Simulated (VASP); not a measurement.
# Disilicides: formation energies at one level, part 2 of 2

Wanted: formation energies of TiSi2, ZrSi2, VSi2, NbSi2, TaSi2, MoSi2, WSi2, CoSi2 and NiSi2 on one footing.

VASP 6.6.1, plane waves and PAW; the level of theory is named at each step.

So far. Step 3 (Density of states, PBE): The run ends at a pressure of -0.04 GPa, with forces up to 0.014 eV/Å.

## 5. Reference Ti, PBE

This step took 2 runs in a row; the last is shown.

Level: PBE; plane waves and PAW (Ti_sv).

System, named by how it was started: Ti. Symmetry: P6_3/mmc, No. 194, hexagonal system. The conventional cell has a = 2.934 Å, b = 2.934 Å, c = 4.640 Å, α = 90.00°, β = 90.00°, γ = 120.00°. Nearest to Ti lie 12 Ti at 2.87 to 2.93 Å.

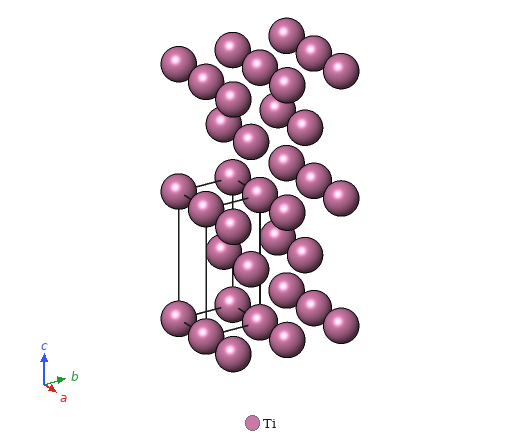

The cell at the end of this step (titanium pink). 2×2×2 cells are drawn. Some periodic images of atoms are drawn too.

Contents of INCAR:

```
SYSTEM = Ti
PREC = Accurate
ENCUT = 450
EDIFF = 1E-07
NELM = 120
ISMEAR = 1
SIGMA = 0.15
LREAL = .FALSE.
ALGO = Normal
GGA = PE
NBANDS = 18
LASPH = .TRUE.
LORBIT = 11
LWAVE = .FALSE.
LCHARG = .FALSE.
KPAR = 2
IBRION = 2
NSW = 40
ISIF = 3
EDIFFG = -0.005
POTIM = 0.4
```

Contents of POSCAR:

```
Ti
1.0
    2.9338522897      0.0000000000      0.0000000000
   -1.4669261448      2.5407906139      0.0000000000
    0.0000000000      0.0000000000      4.6399372040
Ti
2
Direct
    0.0000000000      0.0000000000      0.0000000000
    0.3333333333      0.6666666667      0.5000000000
```

Contents of KPOINTS:

```
Automatic mesh
0
Gamma
16 16 9
0 0 0
```

PAW data sets: Ti_sv (PBE family, release 64).

Launch:

```sh
$ mpirun -np 2 vasp_std
```

The log of the run:

```text
[banner, memory and clock lines left out]
running    2 mpi-ranks, on    1 nodes
[...]
LDA part: xc-table for (Slater+PW92), standard interpolation
 POSCAR, INCAR and KPOINTS ok, starting setup
[...]
entering main loop
       N       E                     dE             d eps       ncg     rms          rms(c)
DAV:   1     0.241578777787E+03    0.24158E+03   -0.11866E+04  5400   0.151E+03
DAV:   2     0.648079046589E+01   -0.23510E+03   -0.23214E+03  5498   0.431E+02
DAV:   3    -0.169896754315E+02   -0.23470E+02   -0.23211E+02 10062   0.120E+02
DAV:   4    -0.177070441414E+02   -0.71737E+00   -0.71646E+00  6232   0.206E+01
[...]
DAV:  13    -0.156668517247E+02   -0.15305E-05   -0.67584E-07  6592   0.745E-03    0.725E-04
DAV:  14    -0.156668523867E+02   -0.66208E-06   -0.16540E-07  4648   0.273E-03    0.720E-04
DAV:  15    -0.156668524345E+02   -0.47728E-07   -0.24851E-08  3142   0.144E-03
   1 F= -.15666852E+02 E0= -.15667898E+02  d E =-.156669E+02
[...]
N       E                     dE             d eps       ncg     rms          rms(c)
DAV:   1    -0.156669694089E+02   -0.11702E-03   -0.27386E-03  8542   0.648E-01    0.925E-02
DAV:   2    -0.156668510784E+02    0.11833E-03   -0.51602E-04  6774   0.239E-01    0.246E-02
DAV:   3    -0.156668478593E+02    0.32191E-05   -0.81553E-05  7646   0.514E-02    0.843E-03
DAV:   4    -0.156668512396E+02   -0.33803E-05   -0.12441E-05  7198   0.230E-02    0.368E-03
DAV:   5    -0.156668537091E+02   -0.24695E-05   -0.49957E-06  6980   0.133E-02    0.495E-03
DAV:   6    -0.156668544267E+02   -0.71765E-06   -0.14866E-06  6874   0.906E-03    0.144E-03
DAV:   7    -0.156668546042E+02   -0.17746E-06   -0.16162E-07  4032   0.317E-03    0.180E-04
DAV:   8    -0.156668546436E+02   -0.39456E-07   -0.22037E-08  2838   0.134E-03
   2 F= -.15666855E+02 E0= -.15667902E+02  d E =-.220914E-05
 trial-energy change:   -0.000002  1 .order   -0.000002   -0.000006    0.000002
 step:   0.7858(harm=  0.7858)  dis= 0.00000  next Energy=   -15.666855 (dE=-0.228E-05)
 reached required accuracy - stopping structural energy minimisation
```

It took 25 s on 2 MPI ranks of Intel Xeon 6975P-C (Granite Rapids), shared host; peak memory 0.34 GiB; 48 s of CPU time.

Parts of OUTCAR (step 5):

```text
   k-points           NKPTS =    150   k-points in BZ     NKDIM =    150   number of bands    NBANDS=     18

   ENCUT  =  450.0 eV  33.07 Ry    5.75 a.u.   5.07  5.07  8.03*2*pi/ulx,y,z

   NELECT =      24.0000    total number of electrons

 E-fermi :   8.4060

 k-point     1 :       0.0000    0.0000    0.0000
  band No.  band energies     occupation
    ...
      6     -24.3417      2.00000
      7     -24.3035      2.00000
      8     -24.3035      2.00000
      9       2.1729      2.00000
     10       5.6903      2.00000
     11       9.1646     -0.00000
     12       9.1646     -0.00000
     13       9.1851     -0.00000
     14       9.2856     -0.00000
     15       9.6687     -0.00000
    ...

  Total        0.0039303      0.0039303      0.0013544      0.0000000      0.0000000      0.0000000
  in kB        0.1821656      0.1821656      0.0627768      0.0000000      0.0000000      0.0000000
  external PRESSURE =       0.1423694 kB  Pullay stress =       0.0000000 kB

 POSITION                                       TOTAL-FORCE (eV/Angst)
 -----------------------------------------------------------------------------------
      2.93339     -0.00000     -0.00000        -0.000000      0.000000      0.000000
     -0.00000      1.69359      2.31939         0.000000     -0.000000     -0.000000
 -----------------------------------------------------------------------------------
    total drift:                                0.000000     -0.000000     -0.000000

  FREE ENERGIE OF THE ION-ELECTRON SYSTEM (eV)
  ---------------------------------------------------
  free  energy   TOTEN  =       -15.6668546436 eV

  energy  without entropy=      -15.6699961310  energy(sigma->0) =      -15.66790181

[... 1 part as in an earlier step ...]

[... 15 further parts left out ...]
```

This run gave:

| Quantity | Value |
| --- | --- |
| energy(sigma→0) of the program | -15.6679 eV |
| stress, compression positive | xx, yy, zz 0.02, 0.02, 0.01 GPa |
| volume | 34.568 Å³ |
| ionic steps | 2 |

By hand, from the ends of the relaxations: [-40.7492 − 2 × (-7.8340) − 4 × (-5.4249)] / 6 = -0.564 eV/atom.

## 6. The whole series

Notes on database entries: that of Fddd TiSi2 is an old determination (1939); that of Cmcm ZrSi2 differs from later determinations by our own check (a about 0.3 % long); that of P6_222 TaSi2 has ideal inner coordinates that were not refined; that of I4/mmm Si2Mo is an old determination (1927); that of Fm-3m Si2Ni differs from later determinations by our own check (0.1 to 0.3 % short, probably kX units).

The other members went through these steps as far as the tables show, with one cutoff, and the other elements were relaxed alike; 38 runs are not shown. The session took 2.9 core hours (wall time by ranks) on a shared machine.

Spin-polarised: Co, Ni, CoSi2 and Si2Ni; all else ran without spin. No compound in the table ends with a moment.

```
compound  space group  atoms  volume (Å³/atom)  formation energy (eV/atom)  gap on the mesh (eV)
   TiSi2         Fddd      6            14.152                      -0.555                 0.000
   TiSi2         Cmcm      6            14.337                      -0.564                 0.000
   ZrSi2         Cmcm      6            16.804                      -0.663                 0.000
    VSi2       P6_222      9            12.743                      -0.484                 0.000
   NbSi2       P6_222      9            14.706                      -0.560                 0.000
   TaSi2       P6_222      9            14.663                      -0.476                 0.000
   MoSi2       I4/mmm      3            13.585                      -0.492                 0.000
    WSi2       I4/mmm      3            13.678                      -0.338                 0.000
   CoSi2        Fm-3m      3            12.812                      -0.470                 0.000
   NiSi2        Fm-3m      3            13.436                      -0.349                 0.000
```

## 7. What came out

```json
{
  "TiSi2 (Fddd)": "-0.55 eV/atom",
  "TiSi2 (Cmcm)": "-0.56 eV/atom",
  "ZrSi2 (Cmcm)": "-0.66 eV/atom",
  "VSi2 (P6_222)": "-0.48 eV/atom",
  "NbSi2 (P6_222)": "-0.56 eV/atom",
  "TaSi2 (P6_222)": "-0.48 eV/atom",
  "MoSi2 (I4/mmm)": "-0.49 eV/atom",
  "WSi2 (I4/mmm)": "-0.34 eV/atom",
  "CoSi2 (Fm-3m)": "-0.47 eV/atom",
  "NiSi2 (Fm-3m)": "-0.35 eV/atom"
}
```

**Reading.** ZrSi2 has the lowest formation energy per atom (-0.66 eV) and WSi2 the highest (-0.34 eV). Elements and compounds start from ASE's table, typed cells or database entries (computed ones of Materials Project for TiSi2 and VSi2), forms which need not be the lowest. Static energies: no zero-point or thermal terms. The meshes of the relaxations leave a few meV per atom open.

[Lines on the potential files, build, host, timing and source positions are cut from VASP's logs without a mark.]

[Logs are printed without paths, hosts, clocks, repeated set-up lines and the standing remarks that a program may print on its own settings, such as how far it seeks lower states.]

[Hosts, paths, dates, database ids (printed as entryN), source tags and the programs' standing remarks are cut or masked in the printed files.]

[In band tables of VASP the shares of atoms and orbitals are scaled to a sum of 1 inside the atoms' spheres.]
